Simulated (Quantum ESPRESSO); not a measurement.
# Simulated XPS, UPS and emission spectra of TlBr, part 7 of 17

What would valence photoemission of TlBr look like, and what sets its shape?

Quantum ESPRESSO 7.5; DFT, PBE, plane waves, ultrasoft GBRV pseudopotentials, scalar-relativistic (the session's first sound run).

So far. Step 5 (The base run: bands): On this path the gap is direct, 1.86 eV, with the valence top at X and the conduction bottom at X. Step 6 (With spin–orbit coupling: self-consistent run): The run ends at a pressure of 1.04 GPa.

## (8) Projected DOS and spectra

Level of this step: DFT, PBE, plane waves, norm-conserving PseudoDojo pseudopotentials, with spin-orbit coupling (Quantum ESPRESSO).

projwfc.x splits the states by atom and shell, which the spectra need, since each shell has its own cross section.

Input file projwfc.in:

```
&projwfc
  prefix = 'pes'
  outdir = './tmp'
  filpdos = 'pes'
  ngauss = 0
  degauss = 0.00588
  DeltaE = 0.05
  Emin = -30.22
  Emax = 17.78
/
```

The run is started by

```bash
> OMP_NUM_THREADS=1 mpirun -n 4 projwfc.x -nk 4 -in projwfc.in > projwfc.out
```

Log:

```text
[banner, memory and clock lines left out]
Program PROJWFC v.7.5 starts

          URL

     ./tmp/pes.save/

     IMPORTANT: XC functional enforced from input :
     Exchange-correlation= PBE
                           (   1   4   3   4   0   0   0)
     Any further DFT definition will be discarded
     Please, verify this is what you really want

     G-vector sticks info

     Gaussian broadening (read from input): ngauss,degauss=   0    0.005880

     Calling projwave ....

  Problem Sizes
  natomwfc =           26
  nbnd     =           36
  nkstot   =           56
  npwx     =         3548
  nkb      =           68

     Atomic states used for projection
     (read from pseudopotential files):

     state #   1: atom   1 (Tl ), wfc  1 (l=2 j=2.5 m_j=-2.5)
     state #   2: atom   1 (Tl ), wfc  1 (l=2 j=2.5 m_j=-1.5)
     state #   3: atom   1 (Tl ), wfc  1 (l=2 j=2.5 m_j=-0.5)
     state #   4: atom   1 (Tl ), wfc  1 (l=2 j=2.5 m_j= 0.5)
     state #   5: atom   1 (Tl ), wfc  1 (l=2 j=2.5 m_j= 1.5)
     state #   6: atom   1 (Tl ), wfc  1 (l=2 j=2.5 m_j= 2.5)
     state #   7: atom   1 (Tl ), wfc  2 (l=2 j=1.5 m_j=-1.5)
     state #   8: atom   1 (Tl ), wfc  2 (l=2 j=1.5 m_j=-0.5)
     state #   9: atom   1 (Tl ), wfc  2 (l=2 j=1.5 m_j= 0.5)
     state #  10: atom   1 (Tl ), wfc  2 (l=2 j=1.5 m_j= 1.5)
     state #  11: atom   1 (Tl ), wfc  3 (l=0 j=0.5 m_j=-0.5)
     state #  12: atom   1 (Tl ), wfc  3 (l=0 j=0.5 m_j= 0.5)
     state #  13: atom   1 (Tl ), wfc  4 (l=1 j=1.5 m_j=-1.5)
     state #  14: atom   1 (Tl ), wfc  4 (l=1 j=1.5 m_j=-0.5)
     state #  15: atom   1 (Tl ), wfc  4 (l=1 j=1.5 m_j= 0.5)
     state #  16: atom   1 (Tl ), wfc  4 (l=1 j=1.5 m_j= 1.5)
     state #  17: atom   1 (Tl ), wfc  5 (l=1 j=0.5 m_j=-0.5)
     state #  18: atom   1 (Tl ), wfc  5 (l=1 j=0.5 m_j= 0.5)
     state #  19: atom   2 (Br ), wfc  1 (l=0 j=0.5 m_j=-0.5)
     state #  20: atom   2 (Br ), wfc  1 (l=0 j=0.5 m_j= 0.5)
     state #  21: atom   2 (Br ), wfc  2 (l=1 j=1.5 m_j=-1.5)
     state #  22: atom   2 (Br ), wfc  2 (l=1 j=1.5 m_j=-0.5)
     state #  23: atom   2 (Br ), wfc  2 (l=1 j=1.5 m_j= 0.5)
     state #  24: atom   2 (Br ), wfc  2 (l=1 j=1.5 m_j= 1.5)
     state #  25: atom   2 (Br ), wfc  3 (l=1 j=0.5 m_j=-0.5)
     state #  26: atom   2 (Br ), wfc  3 (l=1 j=0.5 m_j= 0.5)

 k =   0.0000000000  0.0000000000  0.0000000000
==== e(   1) =    -8.43145 eV ====
     psi = 0.461*[#  19]+0.461*[#  20]+0.039*[#  11]+0.039*[#  12]
    |psi|^2 = 1.000
==== e(   2) =    -8.43145 eV ====
     psi = 0.461*[#  19]+0.461*[#  20]+0.039*[#  11]+0.039*[#  12]
    |psi|^2 = 1.000
==== e(   3) =    -5.93636 eV ====
     psi = 0.250*[#   7]+0.250*[#   8]+0.250*[#   9]+0.250*[#  10]
    |psi|^2 = 1.000
==== e(   4) =    -5.93636 eV ====
     psi = 0.250*[#   7]+0.250*[#   8]+0.250*[#   9]+0.250*[#  10]
    |psi|^2 = 1.000
==== e(   5) =    -5.93636 eV ====
     psi = 0.250*[#   7]+0.250*[#   8]+0.250*[#   9]+0.250*[#  10]
    |psi|^2 = 1.000
==== e(   6) =    -5.93636 eV ====
     psi = 0.250*[#   7]+0.250*[#   8]+0.250*[#   9]+0.250*[#  10]
    |psi|^2 = 1.000
==== e(   7) =    -3.78783 eV ====
     psi = 0.250*[#   3]+0.250*[#   4]+0.208*[#   1]+0.208*[#   6]+0.042*[#   2]
          +0.042*[#   5]
    |psi|^2 = 1.000
==== e(   8) =    -3.78783 eV ====
     psi = 0.250*[#   3]+0.250*[#   4]+0.208*[#   1]+0.208*[#   6]+0.042*[#   2]
          +0.042*[#   5]
    |psi|^2 = 1.000
==== e(   9) =    -3.78783 eV ====
     psi = 0.250*[#   3]+0.250*[#   4]+0.208*[#   1]+0.208*[#   6]+0.042*[#   2]
          +0.042*[#   5]
    |psi|^2 = 1.000
==== e(  10) =    -3.78783 eV ====
     psi = 0.250*[#   3]+0.250*[#   4]+0.208*[#   1]+0.208*[#   6]+0.042*[#   2]
          +0.042*[#   5]
    |psi|^2 = 1.000
==== e(  11) =    -3.66852 eV ====
     psi = 0.417*[#   2]+0.417*[#   5]+0.083*[#   1]+0.083*[#   6]
    |psi|^2 = 1.000
==== e(  12) =    -3.66852 eV ====
     psi = 0.417*[#   2]+0.417*[#   5]+0.083*[#   1]+0.083*[#   6]
    |psi|^2 = 1.000
==== e(  13) =     0.70804 eV ====
     psi = 0.461*[#  11]+0.461*[#  12]+0.039*[#  19]+0.039*[#  20]
    |psi|^2 = 1.000
==== e(  14) =     0.70804 eV ====
     psi = 0.461*[#  11]+0.461*[#  12]+0.039*[#  19]+0.039*[#  20]
    |psi|^2 = 1.000
==== e(  15) =     3.62653 eV ====
     psi = 0.449*[#  25]+0.449*[#  26]+0.051*[#  17]+0.051*[#  18]
    |psi|^2 = 0.999
==== e(  16) =     3.62653 eV ====
     psi = 0.449*[#  25]+0.449*[#  26]+0.051*[#  17]+0.051*[#  18]
    |psi|^2 = 0.999
[...]
psi = 0.231*[#  21]+0.231*[#  22]+0.231*[#  23]+0.231*[#  24]+0.019*[#  13]
          +0.019*[#  14]+0.019*[#  15]+0.019*[#  16]
[...]
psi = 0.231*[#  21]+0.231*[#  22]+0.231*[#  23]+0.231*[#  24]+0.019*[#  13]
          +0.019*[#  14]+0.019*[#  15]+0.019*[#  16]
[...]
psi = 0.231*[#  21]+0.231*[#  22]+0.231*[#  23]+0.231*[#  24]+0.019*[#  13]
          +0.019*[#  14]+0.019*[#  15]+0.019*[#  16]
[...]
psi = 0.231*[#  21]+0.231*[#  22]+0.231*[#  23]+0.231*[#  24]+0.019*[#  13]
          +0.019*[#  14]+0.019*[#  15]+0.019*[#  16]
[...]
psi = 0.448*[#  17]+0.448*[#  18]+0.051*[#  25]+0.051*[#  26]
[...]
psi = 0.448*[#  17]+0.448*[#  18]+0.051*[#  25]+0.051*[#  26]
[...]
psi = 0.229*[#  13]+0.229*[#  14]+0.229*[#  15]+0.229*[#  16]+0.019*[#  21]
          +0.019*[#  22]+0.019*[#  23]+0.019*[#  24]
[...]
psi = 0.229*[#  13]+0.229*[#  14]+0.229*[#  15]+0.229*[#  16]+0.019*[#  21]
          +0.019*[#  22]+0.019*[#  23]+0.019*[#  24]
[...]
psi = 0.229*[#  13]+0.229*[#  14]+0.229*[#  15]+0.229*[#  16]+0.019*[#  21]
          +0.019*[#  22]+0.019*[#  23]+0.019*[#  24]
[...]
psi = 0.229*[#  13]+0.229*[#  14]+0.229*[#  15]+0.229*[#  16]+0.019*[#  21]
          +0.019*[#  22]+0.019*[#  23]+0.019*[#  24]
[...]
k =   0.0000000000  0.0000000000  0.1000000000
[...]
psi = 0.450*[#  19]+0.450*[#  20]+0.031*[#  11]+0.031*[#  12]+0.007*[#  13]
          +0.007*[#  14]+0.007*[#  15]+0.007*[#  16]+0.004*[#  17]+0.004*[#  18]

[...]
psi = 0.450*[#  19]+0.450*[#  20]+0.031*[#  11]+0.031*[#  12]+0.007*[#  13]
          +0.007*[#  14]+0.007*[#  15]+0.007*[#  16]+0.004*[#  17]+0.004*[#  18]

[...]
psi = 0.250*[#   7]+0.250*[#   8]+0.250*[#   9]+0.250*[#  10]
[...]
psi = 0.250*[#   7]+0.250*[#   8]+0.250*[#   9]+0.250*[#  10]
[...]
psi = 0.249*[#   3]+0.249*[#   4]+0.208*[#   1]+0.208*[#   6]+0.042*[#   2]
          +0.042*[#   5]
[...]
+0.003*[#  19]+0.003*[#  20]
[...]
+0.013*[#  14]+0.013*[#  15]+0.013*[#  16]
[...]
+0.013*[#  14]+0.013*[#  15]+0.013*[#  16]
[...]
+0.007*[#  19]+0.007*[#  20]+0.003*[#  17]+0.003*[#  18]
[...]
+0.007*[#  19]+0.007*[#  20]+0.003*[#  17]+0.003*[#  18]
[...]
+0.013*[#  22]+0.013*[#  23]+0.013*[#  24]
[...]
+0.013*[#  22]+0.013*[#  23]+0.013*[#  24]
[...]
psi = 0.004*[#  17]+0.004*[#  18]
[...]
psi = 0.004*[#  17]+0.004*[#  18]
[...]
k =   0.0000000000  0.0000000000  0.3000000000
[...]
+0.002*[#  19]+0.002*[#  20]
[...]
+0.002*[#  19]+0.002*[#  20]
[...]
k =   0.0000000000  0.0000000000  0.4000000000
[...]
+0.002*[#   3]+0.002*[#   4]+0.002*[#   1]+0.002*[#   6]
[...]
+0.002*[#   3]+0.002*[#   4]+0.002*[#   1]+0.002*[#   6]
[...]
k =   0.0000000000  0.0000000000 -0.5000000000
[...]
+0.002*[#   1]+0.002*[#   6]
[...]
+0.002*[#   1]+0.002*[#   6]
[...]
k =   0.0000000000  0.1000000000  0.1000000000
[...]
+0.004*[#  15]+0.004*[#  16]+0.003*[#  11]+0.003*[#  12]
[...]
+0.004*[#  15]+0.004*[#  16]+0.003*[#  11]+0.003*[#  12]
[...]
+0.002*[#  17]+0.002*[#  18]+0.001*[#  11]+0.001*[#  12]
[...]
+0.002*[#  17]+0.002*[#  18]+0.001*[#  11]+0.001*[#  12]
[...]
+0.007*[#  19]+0.007*[#  20]
[...]
+0.007*[#  19]+0.007*[#  20]
[...]
+0.002*[#  11]+0.002*[#  12]+0.001*[#  25]+0.001*[#  26]
[...]
+0.002*[#  11]+0.002*[#  12]+0.001*[#  25]+0.001*[#  26]
[...]
+0.003*[#  23]+0.003*[#  24]
[...]
+0.003*[#  23]+0.003*[#  24]
[...]
k =   0.0000000000  0.1000000000  0.2000000000
[...]
+0.003*[#  11]+0.003*[#  12]+0.003*[#  17]+0.003*[#  18]
[...]
+0.003*[#  11]+0.003*[#  12]+0.003*[#  17]+0.003*[#  18]
[...]
+0.001*[#  11]+0.001*[#  12]
[...]
+0.001*[#  11]+0.001*[#  12]
[...]
k =   0.0000000000  0.1000000000  0.3000000000
[...]
k =   0.0000000000  0.1000000000  0.4000000000
[...]
k =   0.0000000000  0.1000000000 -0.5000000000
[...]
k =   0.0000000000  0.2000000000  0.2000000000
[...]
k =   0.0000000000  0.2000000000  0.3000000000
[...]
k =   0.0000000000  0.2000000000  0.4000000000
[...]
psi = 0.163*[#  17]+0.163*[#  18]+0.120*[#  13]+0.12
[... cut ...]
  4) =    -5.92598 eV ====
[...]
psi = 0.001*[#  13]+0.001*[#  14]+0.001*[#  15]+0.001*[#  16]
[...]
psi = 0.001*[#  13]+0.001*[#  14]+0.001*[#  15]+0.001*[#  16]
[...]
k =   0.2000000000  0.4000000000 -0.5000000000
[...]
+0.002*[#  17]+0.002*[#  18]+0.002*[#   2]+0.002*[#   5]
[...]
+0.002*[#  17]+0.002*[#  18]+0.002*[#   2]+0.002*[#   5]
[...]
psi = 0.249*[#   7]+0.249*[#   8]+0.249*[#   9]+0.249*[#  10]
[...]
psi = 0.249*[#   7]+0.249*[#   8]+0.249*[#   9]+0.249*[#  10]
[...]
+0.050*[#   5]+0.002*[#  19]+0.002*[#  20]
[...]
+0.050*[#   5]+0.002*[#  19]+0.002*[#  20]
[...]
+0.022*[#  15]+0.022*[#  16]+0.019*[#  17]+0.019*[#  18]
[...]
+0.022*[#  15]+0.022*[#  16]+0.019*[#  17]+0.019*[#  18]
[...]
+0.002*[#  20]+0.001*[#   2]+0.001*[#   5]
[...]
+0.002*[#  20]+0.001*[#   2]+0.001*[#   5]
[...]
+0.017*[#  13]+0.017*[#  14]+0.017*[#  15]+0.017*[#  16]
[...]
+0.017*[#  13]+0.017*[#  14]+0.017*[#  15]+0.017*[#  16]
[...]
+0.001*[#  11]+0.001*[#  12]
[...]
+0.001*[#  20]
[...]
+0.001*[#  20]
[...]
+0.003*[#  19]+0.003*[#  20]
[...]
+0.003*[#  19]+0.003*[#  20]
[...]
+0.011*[#  21]+0.011*[#  22]+0.011*[#  23]+0.011*[#  24]
[...]
+0.011*[#  21]+0.011*[#  22]+0.011*[#  23]+0.011*[#  24]
[...]
psi = 0.001*[#  13]+0.001*[#  14]+0.001*[#  15]+0.001*[#  16]
[...]
psi = 0.001*[#  13]+0.001*[#  14]+0.001*[#  15]+0.001*[#  16]
[...]
+0.001*[#  25]+0.001*[#  26]
[...]
+0.001*[#  25]+0.001*[#  26]
[...]
+0.003*[#  18]
[...]
+0.003*[#  18]
[...]
k =   0.2000000000 -0.5000000000 -0.5000000000
[...]
psi = 0.249*[#   7]+0.249*[#   8]+0.249*[#   9]+0.249*[#  10]
[...]
psi = 0.249*[#   7]+0.249*[#   8]+0.249*[#   9]+0.249*[#  10]
[...]
+0.007*[#  20]
[...]
+0.007*[#  20]
[...]
+0.003*[#  26]+0.002*[#  19]+0.002*[#  20]+0.001*[#   3]+0.001*[#   4]

[...]
+0.041*[#   5]
[...]
+0.041*[#   5]
[...]
+0.043*[#   5]+0.002*[#  19]+0.002*[#  20]
[...]
+0.043*[#   5]+0.002*[#  19]+0.002*[#  20]
[...]
+0.008*[#  14]+0.008*[#  15]+0.008*[#  16]
[...]
+0.008*[#  14]+0.008*[#  15]+0.008*[#  16]
    |psi|^2 = 0.997
==== e(  15) =     2.58455 eV ====
     psi = 0.305*[#  25]+0.305*[#  26]+0.054*[#  13]+0.054*[#  14]+0.054*[#  15]
          +0.054*[#  16]+0.042*[#  21]+0.042*[#  22]+0.042*[#  23]+0.042*[#  24]
          +0.002*[#   2]+0.002*[#   5]
    |psi|^2 = 0.999
==== e(  16) =     2.58455 eV ====
     psi = 0.305*[#  25]+0.305*[#  26]+0.054*[#  13]+0.054*[#  14]+0.054*[#  15]
          +0.054*[#  16]+0.042*[#  21]+0.042*[#  22]+0.042*[#  23]+0.042*[#  24]
          +0.002*[#   2]+0.002*[#   5]
    |psi|^2 = 0.999
==== e(  17) =     2.70542 eV ====
     psi = 0.183*[#  21]+0.183*[#  22]+0.183*[#  23]+0.183*[#  24]+0.090*[#  17]
          +0.090*[#  18]+0.021*[#  13]+0.021*[#  14]+0.021*[#  15]+0.021*[#  16]

    |psi|^2 = 0.999
==== e(  18) =     2.70542 eV ====
     psi = 0.183*[#  21]+0.183*[#  22]+0.183*[#  23]+0.183*[#  24]+0.090*[#  17]
          +0.090*[#  18]+0.021*[#  13]+0.021*[#  14]+0.021*[#  15]+0.021*[#  16]

    |psi|^2 = 0.999
==== e(  19) =     4.13062 eV ====
     psi = 0.185*[#  21]+0.185*[#  22]+0.185*[#  23]+0.185*[#  24]+0.121*[#  25]
          +0.121*[#  26]+0.001*[#  13]+0.001*[#  14]+0.001*[#  15]+0.001*[#  16]

    |psi|^2 = 0.993
==== e(  20) =     4.13062 eV ====
     psi = 0.185*[#  21]+0.185*[#  22]+0.185*[#  23]+0.185*[#  24]+0.121*[#  25]
          +0.121*[#  26]+0.001*[#  13]+0.001*[#  14]+0.001*[#  15]+0.001*[#  16]

    |psi|^2 = 0.993
==== e(  21) =     8.50528 eV ====
     psi = 0.354*[#  17]+0.354*[#  18]+0.055*[#  21]+0.055*[#  22]+0.055*[#  23]
          +0.055*[#  24]+0.007*[#  13]+0.007*[#  14]+0.007*[#  15]+0.007*[#  16]
          +0.003*[#  11]+0.003*[#  12]
    |psi|^2 = 0.962
==== e(  22) =     8.50528 eV ====
     psi = 0.354*[#  17]+0.354*[#  18]+0.055*[#  21]+0.055*[#  22]+0.055*[#  23]
          +0.055*[#  24]+0.007*[#  13]+0.007*[#  14]+0.007*[#
```

It took 1.4 s on 4 MPI ranks of Arm Neoverse V1, shared host; 5.7 s of CPU time.

This step gave:

| Property | Result |
| --- | --- |
| gap from the DOS mesh | 1.252 eV |
| share of occupied states in no projected shell | 0.0017 of the occupied states in the window |

The DOS has structure finer than the step of the table below, so its rows give means over 2 eV, whole bins alone (the curve runs from -14.0 to 11.9 eV). Peaks (eV: height): total -13.5: 7.08, -11.3: 21.8, -9.1: 32.2, 10.7: 3.94; Tl 5d -11.3: 21.6, -9.1: 32.1; Br 4p -2.3: 1.92, -2.0: 2.22, -1.3: 3.09, -0.9: 3.20; Tl 6s -5.0: 1.60, -4.1: 0.631, -1.3: 0.374, -0.3: 0.470; Tl 6p 3.4: 2.09, 4.7: 1.68, 5.0: 1.99, 6.4: 2.68.

The DOS by E, zero at the valence-band maximum; means over each step; values in states/eV/cell:

```tsv
E (eV)	total	Tl 5d	Br 4p	Tl 6s	Tl 6p	Br 4s
-12	2.00	1.99	0.00280	3.5e-4	0.00104	0.00651
-10	2.57	2.55	0.00756	0.00133	0.00216	0.00295
-8	0.433	0.430	0.00100	1.6e-4	3.3e-4	8.1e-4
-6	0.322	0.00183	0.0815	0.211	0.0205	0.00648
-4	0.679	0.00198	0.136	0.452	0.0775	0.0104
-2	2.15	0.00907	1.73	0.148	0.246	0.00852
0	0.853	0.00167	0.700	0.124	0.0230	0.00205
2	0.333	3.3e-4	0.0383	0.00391	0.268	0.0156
4	1.41	0.00136	0.196	0.0261	1.10	0.0335
6	1.21	7.4e-4	0.0873	0.0239	1.00	0.00964
8	0.720	0	0.00500	4.5e-4	0.0589	3.4e-4
10	1.35	6.1e-5	0.00505	0.00112	0.0186	8.9e-4
```

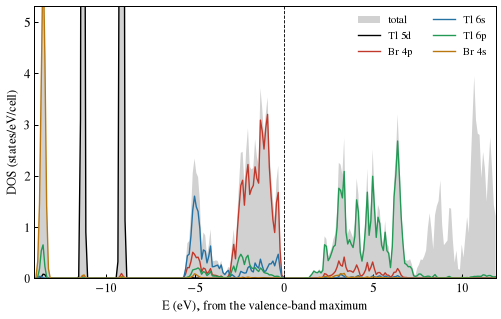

DOS against E. The peaks of deep states run off the scale.

This run's widths, added to any smearing of the DOS itself: Gaussian 0.45 eV, Lorentzian 0.05 eV plus 0.08 an eV of depth. Table of intensity by binding energy, zero at the valence-band maximum; values in % of the maximum within 13 eV:

```tsv
binding energy (eV)	21.2 eV	40.8 eV	1486.7 eV	2984.3 eV	5950 eV
0	12.9	0.634	2.55	2.26	2.35
2	70.0	2.37	12.1	10.4	10.3
4	6.89	1.19	2.94	3.14	4.08
6	2.01	2.42	2.96	3.00	3.26
8	0.295	15.6	15.7	15.7	15.7
10	-	28.5	28.7	28.7	28.8
12	-	23.3	24.3	24.4	24.8
14	-	-	-	-	-
```

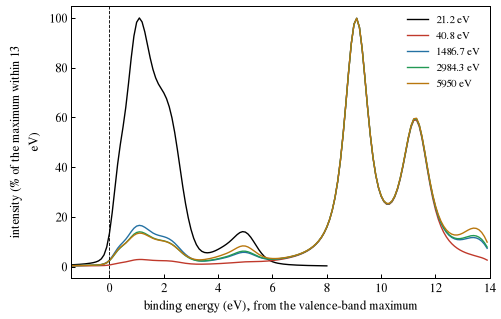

Intensity, plotted against binding energy.

Spectra as before, but with a recipe of its own (widths, and in some runs the light), which changes peak heights and what is resolved: Gaussian 0.45 eV, Lorentzian 0.05 eV plus 0.08 times the binding energy, unpolarised light, analyser at 45°, Fermi edge at 300 K; some photon energies differ too.

Side by side:

```tsv
quantity	this run	base run	difference
gap from the DOS mesh (eV)	1.252	1.863	-0.611
```

The two runs differ clearly in the gap from the DOS mesh: 1.25 eV against 1.86 eV.

(Part 7 of 17 ends here.)

[Logs are printed without paths, hosts, clocks, repeated set-up lines and the standing remarks that a program may print on its own settings, such as how far it seeks lower states.]

[Hosts, paths, dates, database ids (printed as entryN), source tags and the programs' standing remarks are cut or masked in the printed files.]

[Maps of the electrostatic potential energy from the unnamed code leave out the sawtooth potential of an applied field or a dipole correction, so their vacuum need not be flat; work functions include it.]

[Peak lists hold at most the 14 tallest peaks of each spectrum; further lines can be left out.]
